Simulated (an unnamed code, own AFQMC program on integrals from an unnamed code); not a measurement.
**GaNS (singlet): quantum Monte Carlo beside coupled cluster at distance Ga1–N3 = 6.673 Å, cc-pVDZ**

Aim: compute GaNS (singlet) with auxiliary-field quantum Monte Carlo on the same integrals as coupled cluster, and set the energies side by side.

Method: cc-pVDZ, frozen cores; program: unnamed code, Gaussian basis, and an in-house AFQMC program on its integrals; all values are calculated.

Plan: PBE (unrestricted); r2SCAN (unrestricted); PBE0 (unrestricted); B3LYP (unrestricted); wB97M-V (unrestricted); B2PLYP (unrestricted); CCSD(T) on RHF; CCSDT(Q) on RHF; Phaseless AFQMC, CISD trial on RHF; UHF; CCSD(T) on UHF; CCSDT(Q) on UHF; Phaseless AFQMC, CISD trial on UHF.

8 further runs of the same task are left out: 8 that didn't finish. Runs told in other sessions of the task aren't counted.

## 1. The system

The geometry derives from a PBE0/def2-TZVP stationary point (not a proven minimum). One bond is set to the value named and the two fragments are kept rigid. No spin-orbit coupling is included. The filled d shell of Ga may be among the frozen orbitals whatever the setting's name suggests.

3 atoms, charge 0, spin multiplicity 1.

Atoms are counted from 1 here; the program's logs count them from 0.

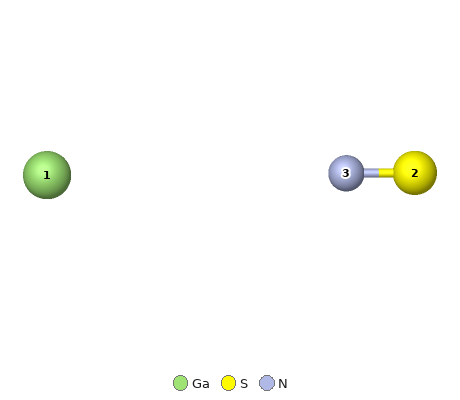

The geometry (gallium green, sulfur yellow, nitrogen light blue); atoms are numbered from 1 in the order of the file.

## 2. PBE (unrestricted)

Contents of in.yaml:

```yaml
crystal:
  periodic: [false, false, false]
  atoms:
    - {symbol: Ga, position_ang: [0.000000, 0.000000, 4.957433]}
    - {symbol: S, position_ang: [0.000000, 0.000000, -3.241867]}
    - {symbol: N, position_ang: [0.000000, 0.000000, -1.715567]}
basis:
  gaussian: {orbitals: cc-pVDZ}
magnetization: {spin_polarized: true, initial_magnetization: 0}
hamiltonian: {xc: {name: PBE}}
output: {orbitals: {seedname: orbitals}}
```

Started as:

```console
$ dft run in.yaml --threads 1 --pin off --events-out ev --progress --plain --max-ram 1382MiB
```

The program printed (excerpt; [...] marks lines left out):

```text
Functional definition: PBE
  name "PBE"
  cite "Perdew, Burke & Ernzerhof, Phys. Rev. Lett. 77, 3865 (1996) doi:10.1103/PhysRevLett.77.3865"
  parent pbe
[...]
654 factors; integrals over basis functions are off by at most 1.1e-3 eV
[...]
mean field -64684.89540317 eV, -2377.1260610698 hartree, gradient 2.3e-6 eV, S^2 1.003566; 22 other end points of the search recorded, 0 dependent functions left out
reference -64684.89544534 eV, -2377.1260626194 hartree; 27, 27 occupied and 32, 32 virtual orbitals, 654 factors
Total energy: -64684.89544534 eV, -2377.1260626194 hartree
```

Wall time 58 s (1 thread of Arm Neoverse N1, shared host).

From the report: ⟨S²⟩ of the determinant 1.004 (pure singlet: 0.00). The determinant of PBE (⟨S²⟩ 1.00) is far from a pure spin state, so its energy mixes those of several spin states; that is harmless only where they are near-degenerate.

## 3. r2SCAN (unrestricted)

in.yaml, as its differences from that of step 2:

```diff
@@ -9,3 +9,2 @@
 magnetization: {spin_polarized: true, initial_magnetization: 0}
-hamiltonian: {xc: {name: PBE}}
-output: {orbitals: {seedname: orbitals}}
+hamiltonian: {xc: {name: r2SCAN}}
```

Launched as before.

The program printed (excerpt; [...] marks lines left out):

```text
Functional definition: r2SCAN
  name "r2SCAN"
  cite "Furness, Kaplan, Ning, Perdew & Sun, J. Phys. Chem. Lett. 11, 8208 (2020) doi:10.1021/acs.jpclett.0c02405"
  cite "Furness, Kaplan, Ning, Perdew & Sun, J. Phys. Chem. Lett. 11, 9248 (2020) doi:10.1021/acs.jpclett.0c03077"
  parent r2scan
[...]
654 factors; integrals over basis functions are off by at most 1.1e-3 eV
[...]
mean field -64696.93320807 eV, -2377.5684422400 hartree, gradient 3.7e-6 eV, S^2 1.008186; 18 other end points of the search recorded, 0 dependent functions left out
reference -64696.93322317 eV, -2377.5684427952 hartree; 27, 27 occupied and 32, 32 virtual orbitals, 654 factors
Total energy: -64696.93322317 eV, -2377.5684427952 hartree
```

Wall time 2.7 min (1 thread of Arm Neoverse N1, shared host).

From the report: ⟨S²⟩ of the determinant 1.008 (pure singlet: 0.00). The determinant of r2SCAN (⟨S²⟩ 1.01) is far from a pure spin state, so its energy mixes those of several spin states; that is harmless only where they are near-degenerate.

## 4. PBE0 (unrestricted)

in.yaml, as its differences from that of step 3:

```diff
@@ -9,2 +9,3 @@
 magnetization: {spin_polarized: true, initial_magnetization: 0}
-hamiltonian: {xc: {name: r2SCAN}}
+hamiltonian: {xc: {name: PBE0}}
+output: {orbitals: {seedname: orbitals}}
```

Launched as before.

The program printed (excerpt; [...] marks lines left out):

```text
Functional definition: PBE0
  name "PBE0"
  cite "Adamo & Barone, J. Chem. Phys. 110, 6158 (1999) doi:10.1063/1.478522"
  cite "Perdew, Burke & Ernzerhof, Phys. Rev. Lett. 77, 3865 (1996) doi:10.1103/PhysRevLett.77.3865"
  parent pbe
[...]
654 factors; integrals over basis functions are off by at most 1.1e-3 eV
[...]
mean field -64686.45586807 eV, -2377.1834070970 hartree, gradient 2.3e-6 eV, S^2 1.011876; 16 other end points of the search recorded, 0 dependent functions left out
reference -64686.45589943 eV, -2377.1834082494 hartree; 27, 27 occupied and 32, 32 virtual orbitals, 654 factors
Total energy: -64686.45589943 eV, -2377.1834082494 hartree
```

Run time: 65 s. Hardware: 1 thread of Arm Neoverse N1, shared host.

From the report: ⟨S²⟩ of the determinant 1.012 (pure singlet: 0.00). The determinant of PBE0 (⟨S²⟩ 1.01) is far from a pure spin state, so its energy mixes those of several spin states; that is harmless only where they are near-degenerate.

## 5. B3LYP (unrestricted)

in.yaml, as its differences from that of step 4:

```diff
@@ -9,3 +9,2 @@
 magnetization: {spin_polarized: true, initial_magnetization: 0}
-hamiltonian: {xc: {name: PBE0}}
-output: {orbitals: {seedname: orbitals}}
+hamiltonian: {xc: {name: B3LYP}}
```

Launched as before.

The program printed (excerpt; [...] marks lines left out):

```text
Functional definition: B3LYP
  name "B3LYP"
  cite "Stephens, Devlin, Chabalowski & Frisch, J. Phys. Chem. 98, 11623 (1994) doi:10.1021/j100096a001"
  cite "Becke, Phys. Rev. A 38, 3098 (1988) doi:10.1103/PhysRevA.38.3098"
  cite "Lee, Yang & Parr, Phys. Rev. B 37, 785 (1988) doi:10.1103/PhysRevB.37.785"
  cite "Vosko, Wilk & Nusair, Can. J. Phys. 58, 1200 (1980) doi:10.1139/p80-159"
[...]
654 factors; integrals over basis functions are off by at most 1.1e-3 eV
[...]
mean field -64700.84269166 eV, -2377.7121131124 hartree, gradient 6.3e-6 eV, S^2 1.007235; 17 other end points of the search recorded, 0 dependent functions left out
reference -64700.84297060 eV, -2377.7121233632 hartree; 27, 27 occupied and 32, 32 virtual orbitals, 654 factors
Total energy: -64700.84297060 eV, -2377.7121233632 hartree
```

Wall time 90 s (1 thread of Arm Neoverse N1, shared host).

From the report: ⟨S²⟩ of the determinant 1.007 (pure singlet: 0.00). The determinant of B3LYP (⟨S²⟩ 1.01) is far from a pure spin state, so its energy mixes those of several spin states; that is harmless only where they are near-degenerate.

## 6. wB97M-V (unrestricted)

in.yaml, as its differences from that of step 5:

```diff
@@ -9,2 +9,3 @@
 magnetization: {spin_polarized: true, initial_magnetization: 0}
-hamiltonian: {xc: {name: B3LYP}}
+hamiltonian: {xc: {name: wB97M-V}}
+output: {orbitals: {seedname: orbitals}}
```

Launched as before.

The program printed (excerpt; [...] marks lines left out):

```text
Functional definition: wB97M-V
  name "wB97M-V"
  cite "Mardirossian & Head-Gordon, J. Chem. Phys. 144, 214110 (2016) doi:10.1063/1.4952647"
  cite "Becke, J. Chem. Phys. 107, 8554 (1997) doi:10.1063/1.475007"
  cite "Vydrov & Van Voorhis, J. Chem. Phys. 133, 244103 (2010) doi:10.1063/1.3521275"
  # Of w^i u^j: cxij and so on, Table III.
[...]
  gx(w, u) = 1 - cx + cx01*u + cx10*w
[...]
654 factors; integrals over basis functions are off by at most 1.1e-3 eV
164 factors; integrals over basis functions are off by at most 1.9e-5 eV
[...]
mean field -64695.19741689 eV, -2377.5046530909 hartree, gradient 3.6e-6 eV, S^2 1.010397; 10 other end points of the search recorded, 0 dependent functions left out
reference -64695.19746012 eV, -2377.5046546797 hartree; 27, 27 occupied and 32, 32 virtual orbitals, 654 factors
Total energy: -64695.19746012 eV, -2377.5046546797 hartree
```

Run time: 3.7 min. Hardware: 1 thread of Arm Neoverse N1, shared host; peak memory 0.32 GiB.

From the report: ⟨S²⟩ of the determinant 1.010 (pure singlet: 0.00). The determinant of wB97M-V (⟨S²⟩ 1.01) is far from a pure spin state, so its energy mixes those of several spin states; that is harmless only where they are near-degenerate.

## 7. B2PLYP (unrestricted)

in.yaml, as its differences from that of step 6:

```diff
@@ -9,3 +9,3 @@
 magnetization: {spin_polarized: true, initial_magnetization: 0}
-hamiltonian: {xc: {name: wB97M-V}}
-output: {orbitals: {seedname: orbitals}}
+hamiltonian: {xc: {name: B2PLYP}}
+correlation: {electrons: outside_noble_gas}
```

The command is unchanged.

The program printed (excerpt; [...] marks lines left out):

```text
Functional definition: B2PLYP
  name "B2PLYP"
  cite "Grimme, J. Chem. Phys. 124, 034108 (2006) doi:10.1063/1.2148954"
  cite "Becke, Phys. Rev. A 38, 3098 (1988) doi:10.1103/PhysRevA.38.3098"
  cite "Lee, Yang & Parr, Phys. Rev. B 37, 785 (1988) doi:10.1103/PhysRevB.37.785"
[...]
654 factors; integrals over basis functions are off by at most 1.1e-3 eV
[...]
mean field -64679.77701629 eV, -2376.9379638211 hartree, gradient 2.2e-10 eV, S^2 1.064121; 10 other end points of the search recorded, 0 dependent functions left out
20 core orbitals not correlated, not the lowest: weight in the atoms' cores, before any rotation towards them, 1.000 or more for the frozen orbitals, at most 0.000 for the correlated occupied ones
reference -64679.77719578 eV, -2376.9379704173 hartree; 7, 7 occupied and 32, 32 virtual orbitals, 654 factors
second order -10.75416719 eV of doubles, -0.00000000 eV of singles
Total energy: -64682.68082092 eV, -2377.0446766731 hartree
```

It took 72 s on 1 thread of Arm Neoverse N1, shared host.

From the report: ⟨S²⟩ of the determinant 1.064 (pure singlet: 0.00). The determinant of B2PLYP (⟨S²⟩ 1.06) is far from a pure spin state, so its energy mixes those of several spin states; that is harmless only where they are near-degenerate.

## 8. CCSD(T) on RHF

in.yaml, as its differences from that of step 7:

```diff
@@ -8,4 +8,3 @@
   gaussian: {orbitals: cc-pVDZ}
-magnetization: {spin_polarized: true, initial_magnetization: 0}
-hamiltonian: {xc: {name: B2PLYP}}
-correlation: {electrons: outside_noble_gas}
+magnetization: {spin_polarized: false}
+correlation: {method: ccsd_t, electrons: outside_noble_gas, hamiltonian_folder: ham}
```

Same command.

The program printed (excerpt; [...] marks lines left out):

```text
Functional definition: HF
  name "HF"
  cite "Fock, Z. Phys. 61, 126 (1930) doi:10.1007/BF01340294"
  parent pbe
[...]
654 factors; integrals over basis functions are off by at most 1.1e-3 eV
[...]
mean field -64625.97024529 eV, -2374.9606014584 hartree, gradient 3.1e-6 eV, S^2 0.000000; 13 other end points of the search recorded, 0 dependent functions left out; unrestricted orbitals would lower it
[...]
second order -11.69919705 eV of doubles, -0.00000000 eV of singles
cycle   1  -9.50169941 eV  change    -1.7e0 eV  update   1.8e-1
[...]
cycle  26  -11.83642061 eV  change   -3.5e-6 eV  update   3.4e-6
perturbative correction -2.92875246 eV, -0.1076296676 hartree
WARN: the results are in doubt because among natural orbitals full CI differs from the method by +0.818 eV
Total energy: -64640.73541835 eV, -2375.5032115603 hartree
In doubt: among natural orbitals full CI differs from the method by +0.818 eV
```

Run time: 49 s. Hardware: 1 thread of Arm Neoverse N1, shared host.

From the report: correlation -14.7652 eV; T1 0.116; largest double amplitude 0.83. Mind the lines of doubt at the end of the log.

This run also writes the integrals to the folder ham.

## 9. CCSDT(Q) on RHF

in.yaml, as its differences from that of step 8:

```diff
@@ -9,2 +9,2 @@
 magnetization: {spin_polarized: false}
-correlation: {method: ccsd_t, electrons: outside_noble_gas, hamiltonian_folder: ham}
+correlation: {method: ccsdt_q, electrons: outside_noble_gas}
```

Same command.

The program printed (excerpt; [...] marks lines left out):

```text
Functional definition: HF
  name "HF"
  cite "Fock, Z. Phys. 61, 126 (1930) doi:10.1007/BF01340294"
  parent pbe
[...]
1077 factors; integrals over basis functions are off by at most 1.6e-7 eV
[...]
mean field -64625.97031195 eV, -2374.9606039081 hartree, gradient 2.9e-6 eV, S^2 0.000000; 13 other end points of the search recorded, 0 dependent functions left out; unrestricted orbitals would lower it
[...]
second order -11.69927259 eV of doubles, -0.00000000 eV of singles
cycle   1  -9.50172086 eV  change    -1.7e0 eV  update   1.9e-1
[...]
cycle  72  -13.27784219 eV  change    4.7e-7 eV  update   4.9e-7
perturbative correction -0.51863341 eV, -0.0190594264 hartree
WARN: the results are in doubt because among natural orbitals full CI differs from the method by +0.120 eV
Total energy: -64639.76678755 eV, -2375.4676150350 hartree
In doubt: among natural orbitals full CI differs from the method by +0.120 eV
```

It took 2.3 min on 1 thread of Arm Neoverse N1, shared host; peak memory 0.33 GiB.

From the report: correlation -13.7965 eV; T1 0.137; largest double amplitude 1.16. Mind the lines of doubt at the end of the log.

## 10. Phaseless AFQMC, CISD trial on RHF

It reads the integrals that the CCSD(T) run on this determinant wrote.

Started as:

```console
$ afqmc ham --method phaseless --trial cisd --walkers 60 --populations 1 --least-time 40 --time-step 0.005 --steps-per-block 50 --equilibration-blocks 40 --max-blocks 300 --target-error 0.0009 --factor-cut 1e-05 --seed 798 --release-times 0.24,0.51,0.99,1.62,2.4 --release-step 0.03 --release-every 4 --taylor-order 6
```

The program printed:

```text
orbitals 39  electrons 7 7  factors 253 of 654
reference energy -2374.96060146 Eh
CCSD correlation -0.43497966 Eh in 27 cycles, weight of the determinant in the CISD state 0.4784
energy of the start -2375.395581 Eh
 block  time / (1/Eh)  mean weight  energy / Eh
     1     0.250  0.9999  -2375.382556
     2     0.500  1.0006  -2375.389738
     3     0.750  0.9991  -2375.385915
     4     1.000  0.9993  -2375.390068
     5     1.250  1.0017  -2375.400564
     6     1.500  0.9981  -2375.398707
     7     1.750  1.0000  -2375.405986
     8     2.000  1.0008  -2375.410274
     9     2.250  1.0010  -2375.411259
    10     2.500  0.9961  -2375.399282
    17     4.250  1.0023  -2375.413439
    25     6.250  1.0012  -2375.437209
    33     8.250  0.9979  -2375.403562
    41    10.250  1.0023  -2375.490290
    49    12.250  1.0035  -2375.383781
    57    14.250  1.0026  -2375.454131
    65    16.250  1.0005  -2375.397655
    73    18.250  1.0005  -2375.426571
    81    20.250  1.0016  -2375.429999
    89    22.250  0.9994  -2375.397155
    97    24.250  0.9983  -2375.462200
   105    26.250  0.9992  -2375.429172
   113    28.250  1.0011  -2375.396218
   121    30.250  1.0022  -2375.430694
   129    32.250  1.0006  -2375.418873
   137    34.250  0.9965  -2375.454026
   145    36.250  1.0024  -2375.436409
   153    38.250  1.0013  -2375.421971
   161    40.250  1.0002  -2375.412907
   169    42.250  0.9987  -2375.405666
   177    44.250  1.0007  -2375.429997
   185    46.250  1.0031  -2375.464073
   193    48.250  1.0024  -2375.434700
   201    50.250  1.0029  -2375.395744
   209    52.250  0.9984  -2375.459974
   217    54.250  0.9994  -2375.495981
   225    56.250  1.0018  -2375.456979
   233    58.250  1.0004  -2375.434200
   241    60.250  0.9995  -2375.429036
   249    62.250  0.9994  -2375.509175
   257    64.250  1.0040  -2375.424165
   265    66.250  0.9991  -2375.377714
   273    68.250  1.0035  -2375.431563
   281    70.250  1.0013  -2375.432993
   289    72.250  1.0021  -2375.426462
   297    74.250  1.0017  -2375.410475
   305    76.250  1.0023  -2375.417262
   313    78.250  0.9973  -2375.441329
   321    80.250  1.0046  -2375.426113
   329    82.250  1.0024  -2375.411908
   337    84.250  0.9963  -2375.418471
blocks merged  error / Eh  count
     1  0.001514  300
     2  0.001846  150
     4  0.002133  75
     8  0.002371  37
    16  0.002682  18
    32  0.002986  9
released: time / (1/Eh)  energy / Eh  error  mean overlap
  0.24  -2375.425251  0.003404  1.0082
  0.51  -2375.426058  0.003529  1.0055
  0.99  -2375.426558  0.003321  0.9774
  1.62  -2375.440340  0.004950  0.9881
  2.40  -2375.442819  0.006674  0.9552
energy -2375.426451 +/- 0.002682 Eh
```

Energy -64638.6467 ± 0.0730 eV. Caveats: constraint bias not in the error; error above the target; large difference.

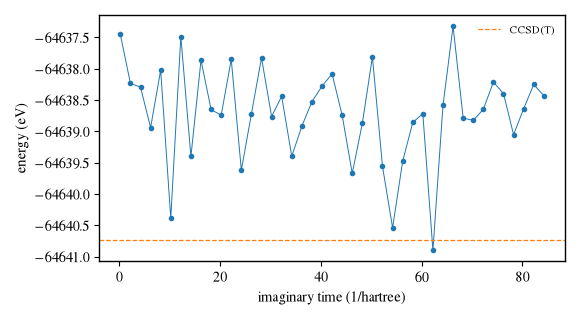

Block energies along the walk.

## 11. UHF

in.yaml, as its differences from that of step 9:

```diff
@@ -8,3 +8,4 @@
   gaussian: {orbitals: cc-pVDZ}
-magnetization: {spin_polarized: false}
-correlation: {method: ccsdt_q, electrons: outside_noble_gas}
+magnetization: {spin_polarized: true, initial_magnetization: 0}
+hamiltonian: {xc: hf}
+output: {orbitals: {seedname: orbitals}}
```

Started as:

```console
$ dft run in.yaml --threads 1 --pin off --events-out ev --progress --plain --max-ram 1382MiB
```

The program printed (excerpt; [...] marks lines left out):

```text
Functional definition: HF
  name "HF"
  cite "Fock, Z. Phys. 61, 126 (1930) doi:10.1007/BF01340294"
  parent pbe
[...]
654 factors; integrals over basis functions are off by at most 1.1e-3 eV
[...]
mean field -64630.10785352 eV, -2375.1126557562 hartree, gradient 4.0e-6 eV, S^2 1.489790; 9 other end points of the search recorded, 0 dependent functions left out
reference -64630.10785352 eV, -2375.1126557562 hartree; 27, 27 occupied and 32, 32 virtual orbitals, 654 factors
Total energy: -64630.10785352 eV, -2375.1126557562 hartree
```

Wall time 18 s (1 thread of Arm Neoverse N1, shared host).

From the report: ⟨S²⟩ of the determinant 1.490 (pure singlet: 0.00). The determinant of HF (⟨S²⟩ 1.49) is far from a pure spin state, so its energy mixes those of several spin states; that is harmless only where they are near-degenerate.

## 12. CCSD(T) on UHF

in.yaml, as its differences from that of step 11:

```diff
@@ -9,3 +9,2 @@
 magnetization: {spin_polarized: true, initial_magnetization: 0}
-hamiltonian: {xc: hf}
-output: {orbitals: {seedname: orbitals}}
+correlation: {method: ccsd_t, electrons: outside_noble_gas, hamiltonian_folder: ham}
```

Launched as before.

The program printed (excerpt; [...] marks lines left out):

```text
Functional definition: HF
  name "HF"
  cite "Fock, Z. Phys. 61, 126 (1930) doi:10.1007/BF01340294"
  parent pbe
[...]
654 factors; integrals over basis functions are off by at most 1.1e-3 eV
[...]
mean field -64630.10785352 eV, -2375.1126557562 hartree, gradient 2.1e-10 eV, S^2 1.489791; 32 other end points of the search recorded, 0 dependent functions left out
[...]
reference -64629.73904379 eV, -2375.0991022486 hartree; 7, 7 occupied and 32, 32 virtual orbitals, 654 factors
second order -8.29877747 eV of doubles, -0.00000000 eV of singles
cycle   1  -9.20777692 eV  change    1.9e-6 eV  update   9.2e-6
perturbative correction -0.39518024 eV, -0.0145226061 hartree
Total energy: -64639.34200095 eV, -2375.4520044152 hartree
```

Wall time 2.3 min (1 thread of Arm Neoverse N1, shared host).

From the report: ⟨S²⟩ of the determinant 1.057 (pure singlet: 0.00); correlation -9.6030 eV; T1 0.035; largest double amplitude 0.15. The determinant of CCSD(T) (⟨S²⟩ 1.06) is far from a pure spin state, so its energy mixes those of several spin states; high orders of coupled cluster remove much of that, low ones don't.

This run also writes the integrals to the folder ham.

(Continued in part 2 of 2.)
